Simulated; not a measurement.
**BSiHO (triplet): correlated methods under varied settings at distance O2–Si3 = 4.467 Å**

Aim: run BSiHO (triplet) at one geometry under a spread of methods, basis sets, frozen cores, active spaces and options, and see what each costs and gives.

Program: an electronic-structure code, Gaussian basis. Level of theory: the settings change from run to run. These are calculated values, not measurements.

## Step 1: The geometry

The geometry derives from a PBE0/def2-TZVP stationary point (not a proven minimum). One bond is set to the value named and the two fragments are kept rigid.

4 atoms, charge 0, spin multiplicity 3.

Atoms are counted from 1 here; the program's logs count them from 0.

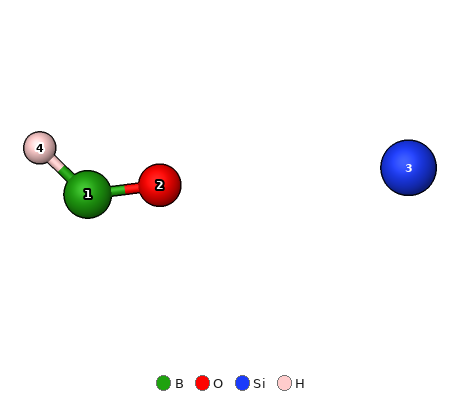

The structure; boron green, oxygen red, silicon blue, hydrogen pink; atoms are numbered from 1 in the order of the file.

As a file:

| atom | x (Å) | y (Å) | z (Å) |
| --- | --- | --- | --- |
| B1 | 0.0000 | -0.3136 | 1.5577 |
| O2 | 0.0000 | -0.1956 | 0.2618 |
| Si3 | 0.0000 | -0.0429 | -4.2026 |
| H4 | 0.0000 | 0.5521 | 2.3831 |

## Step 2: CCSDT(Q) on UHF/STO-3G

File in.yaml:

```yaml
crystal:
  periodic: [false, false, false]
  atoms:
    - {symbol: B, position_ang: [0.000003, -0.313593, 1.557678]}
    - {symbol: O, position_ang: [-0.000027, -0.195609, 0.261786]}
    - {symbol: Si, position_ang: [0.000029, -0.042912, -4.202604]}
    - {symbol: H, position_ang: [-0.000005, 0.552114, 2.383141]}
basis:
  gaussian: {orbitals: STO-3G}
magnetization: {spin_polarized: true, initial_magnetization: 2}
correlation: {method: ccsdt_q, electrons: all}
```

Launch:

```console
$ dft run in.yaml --threads 1 --pin off --events-out ev --progress --plain --max-ram 2393MiB
```

Output (excerpt; [...] marks lines left out):

```text
Functional definition: HF
  name "HF"
  cite "Fock, Z. Phys. 61, 126 (1930) doi:10.1007/BF01340294"
  parent pbe
[...]
298 factors; integrals over basis functions are off by at most 4.2e-8 eV
[...]
mean field -10455.75870356 eV, -384.2420451879 hartree, gradient 2.1e-6 eV, S^2 2.617951; 36 other end points of the search recorded, 0 dependent functions left out
determinant -10455.75870356 eV, -384.2420451879 hartree, with singles and doubles -10459.97668170 eV, -384.3970530257 hartree
determinant -10455.74250718 eV, -384.2414499819 hartree, with singles and doubles -10459.96284635 eV, -384.3965445859 hartree
determinant -10455.74224554 eV, -384.2414403670 hartree, with singles and doubles -10459.96276867 eV, -384.3965417311 hartree
determinant -10455.21718050 eV, -384.2221445825 hartree, with singles and doubles -10459.97220090 eV, -384.3968883591 hartree
determinant -10455.21711219 eV, -384.2221420723 hartree, with singles and doubles -10459.97211984 eV, -384.3968853805 hartree
determinant -10452.89842237 eV, -384.1369317931 hartree, with singles and doubles -10455.46953794 eV, -384.2314185474 hartree
determinant -10452.89840402 eV, -384.1369311188 hartree, with singles and doubles -10455.46951297 eV, -384.2314176300 hartree
determinant -10452.88672619 eV, -384.1365019666 hartree, with singles and doubles -10455.46331853 eV, -384.2311899885 hartree
determinant -10452.88624508 eV, -384.1364842860 hartree, with singles and doubles -10455.46292076 eV, -384.2311753706 hartree
determinant -10452.56800159 eV, -384.1247890534 hartree, with singles and doubles -10454.45307672 eV, -384.1940642866 hartree
determinant -10452.55363871 eV, -384.1242612272 hartree, with singles and doubles -10454.44371094 eV, -384.1937201006 hartree
determinant -10452.55198522 eV, -384.1242004627 hartree, with singles and doubles -10454.44215557 eV, -384.1936629419 hartree
determinant -10455.75870356 eV, -384.2420451879 hartree, with singles and doubles -10460.04026592 eV, -384.3993897028 hartree
determinant -10455.74250718 eV, -384.2414499819 hartree, with singles and doubles -10460.02723139 eV, -384.3989106923 hartree
determinant -10455.74224554 eV, -384.2414403670 hartree, with singles and doubles -10460.02719388 eV, -384.3989093139 hartree
determinant -10455.21718050 eV, -384.2221445825 hartree, with singles and doubles -10459.96994479 eV, -384.3968054489 hartree
determinant -10455.21711219 eV, -384.2221420723 hartree, with singles and doubles -10459.96986285 eV, -384.3968024373 hartree
[...]
reference -10455.21718050 eV, -384.2221445826 hartree; 15, 13 occupied and 5, 7 virtual orbitals, 298 factors
second order -4.47014662 eV of doubles, -0.00000000 eV of singles
cycle   1  -4.04935492 eV  change    4.2e-1 eV  update   2.0e-1
[...]
cycle  16  -5.11404889 eV  change   -1.1e-6 eV  update   2.7e-7
perturbative correction 0.03655197 eV, 0.0013432600 hartree
Total energy: -10460.29467742 eV, -384.4087391529 hartree
```

Wall time 33 s (1 thread of Intel Xeon at 2.50GHz, shared host); peak memory 0.29 GiB.

From the report: ⟨S²⟩ of the determinant 2.000 (pure triplet: 2.00); correlation -5.0775 eV; T1 0.017; largest double amplitude 0.19.

## Step 3: MP2 on ROHF/cc-pVDZ

Changes to in.yaml since step 2:

```diff
@@ -8,4 +8,6 @@
 basis:
-  gaussian: {orbitals: STO-3G}
-magnetization: {spin_polarized: true, initial_magnetization: 2}
-correlation: {method: ccsdt_q, electrons: all}
+  gaussian: {orbitals: cc-pVDZ}
+magnetization: {spin_polarized: false, initial_magnetization: 2}
+hamiltonian: {pseudopotentials: {relativity: scalar}}
+correlation: {method: mp2, electrons: all}
+scf: {lower_state_search: light}
```

The command is unchanged.

Output (excerpt; [...] marks lines left out):

```text
Functional definition: HF
  name "HF"
  cite "Fock, Z. Phys. 61, 126 (1930) doi:10.1007/BF01340294"
  parent pbe
[...]
487 factors; integrals over basis functions are off by at most 9.1e-4 eV
[...]
mean field -10600.51951864 eV, -389.5619070200 hartree, gradient 1.5e-6 eV, S^2 2.000000; 10 other end points of the search recorded, 0 dependent functions left out
[...]
reference -10600.51951864 eV, -389.5619070200 hartree; 15, 13 occupied and 36, 38 virtual orbitals, 487 factors
second order -9.31043618 eV of doubles, -0.05991710 eV of singles
Total energy: -10609.88987192 eV, -389.9062611515 hartree
Relativity: scalar
```

It took 15 s on 1 thread of Intel Xeon at 2.50GHz, shared host.

## Step 4: BCCD(T) on ROHF/cc-pVDZ

Changes to in.yaml since step 3:

```diff
@@ -10,4 +10,2 @@
 magnetization: {spin_polarized: false, initial_magnetization: 2}
-hamiltonian: {pseudopotentials: {relativity: scalar}}
-correlation: {method: mp2, electrons: all}
-scf: {lower_state_search: light}
+correlation: {method: bccd_t, electrons: valence, diis_vectors: 1}
```

Same command.

Output (excerpt; [...] marks lines left out):

```text
Functional definition: HF
  name "HF"
  cite "Fock, Z. Phys. 61, 126 (1930) doi:10.1007/BF01340294"
  parent pbe
[...]
487 factors; integrals over basis functions are off by at most 9.1e-4 eV
[...]
mean field -10584.23943022 eV, -388.9636248055 hartree, gradient 2.6e-6 eV, S^2 2.000000; 11 other end points of the search recorded, 0 dependent functions left out
[...]
determinant -10584.23943022 eV, -388.9636248055 hartree, with singles and doubles -10593.99231774 eV, -389.3220368110 hartree
determinant -10584.16935729 eV, -388.9610496728 hartree, with singles and doubles -10593.94399310 eV, -389.3202609133 hartree
determinant -10584.16916247 eV, -388.9610425133 hartree, with singles and doubles -10593.94375215 eV, -389.3202520585 hartree
determinant -10584.23943022 eV, -388.9636248055 hartree, with singles and doubles -10593.99247642 eV, -389.3220426425 hartree
determinant -10584.16935729 eV, -388.9610496728 hartree, with singles and doubles -10593.94414948 eV, -389.3202666600 hartree
determinant -10584.16916247 eV, -388.9610425133 hartree, with singles and doubles -10593.94390133 eV, -389.3202575409 hartree
[...]
7 core orbitals not correlated: weight in the atoms' cores, before any rotation towards them, 1.000 or more for the frozen orbitals, at most 0.000 for the correlated occupied ones
reference -10584.23943022 eV, -388.9636248055 hartree; 8, 6 occupied and 36, 38 virtual orbitals, 487 factors
second order -9.05947679 eV of doubles, -0.05974842 eV of singles
cycle   1  -9.67542924 eV  change    7.8e-2 eV  update   3.7e-2
[...]
cycle  12  -9.69489344 eV  change    6.6e-6 eV  update   1.5e-5
perturbative correction -0.43129930 eV, -0.0158499569 hartree
Total energy: -10594.36562296 eV, -389.3357555248 hartree
```

Run time: 39 s. Hardware: 1 thread of Intel Xeon at 2.50GHz, shared host.

From the report: correlation -10.1262 eV; largest double amplitude 0.10.

## Step 5: CISD/cc-pVDZ

Changes to in.yaml since step 4:

```diff
@@ -10,2 +10,4 @@
 magnetization: {spin_polarized: false, initial_magnetization: 2}
-correlation: {method: bccd_t, electrons: valence, diis_vectors: 1}
+correlation: {active_space: {ras: {orbitals: [6, 2, 36], electrons: 14, max_holes: 2, max_particles: 2}, fixed_orbitals: true}}
+accuracy: high
+output: {forces: true}
```

Launched as before.

Output (excerpt; [...] marks lines left out):

```text
Functional definition: HF
  name "HF"
  cite "Fock, Z. Phys. 61, 126 (1930) doi:10.1007/BF01340294"
  parent pbe
[...]
975 factors; integrals over basis functions are off by at most 3.4e-9 eV
[...]
mean field -10584.23948253 eV, -388.9636267279 hartree, gradient 5.5e-8 eV, S^2 2.000000; 10 other end points of the search recorded, 0 dependent functions left out
reference -10584.23948253 eV, -388.9636267279 hartree; 15, 13 occupied and 36, 38 virtual orbitals, 975 factors
state -10592.91970888 eV, -389.2826191626 hartree
[...]
Total energy: -10592.91970888 eV, -389.2826191626 hartree
Atom 0 at     0.000003    -0.313593     1.557678 Å, force    -0.000243     3.261380    -7.256138 eV/Å
Atom 1 at    -0.000027    -0.195609     0.261786 Å, force     0.000186    -2.062790     6.088560 eV/Å
Atom 2 at     0.000029    -0.042912    -4.202604 Å, force    -0.000001    -0.002550     0.048030 eV/Å
Atom 3 at    -0.000005     0.552114     2.383141 Å, force     0.000057    -1.196040     1.119548 eV/Å
Dipole moment:     0.000012    -0.046454     0.597690 e Å
```

Run time: 44 s. Hardware: 1 thread of Intel Xeon at 2.50GHz, shared host; peak memory 0.27 GiB.

From the report: 403,696 determinants.

## Step 6: The runs in one table

| level | correlated | functions | energy (eV) | time |
| --- | --- | --- | --- | --- |
| CCSDT(Q) on UHF/STO-3G | all | 20 | -10460.2947 | 33 s |
| MP2 on ROHF/cc-pVDZ (relativity set) | all | 51 | -10609.8899 | 15 s |
| BCCD(T) on ROHF/cc-pVDZ | valence | 51 | -10594.3656 | 39 s |
| CISD/cc-pVDZ | valence | 51 | -10592.9197 | 44 s |

## Step 7: Summary of results

| quantity | value |
| --- | --- |
| runs | 4 |
| quickest | MP2 on ROHF/cc-pVDZ (relativity set), 15 s |
| slowest | CISD/cc-pVDZ, 44 s |

**Reading.** Total energies in different bases or with other cores can't be set against each other. CISD/cc-pVDZ took 3 times as long as MP2 on ROHF/cc-pVDZ (relativity set).
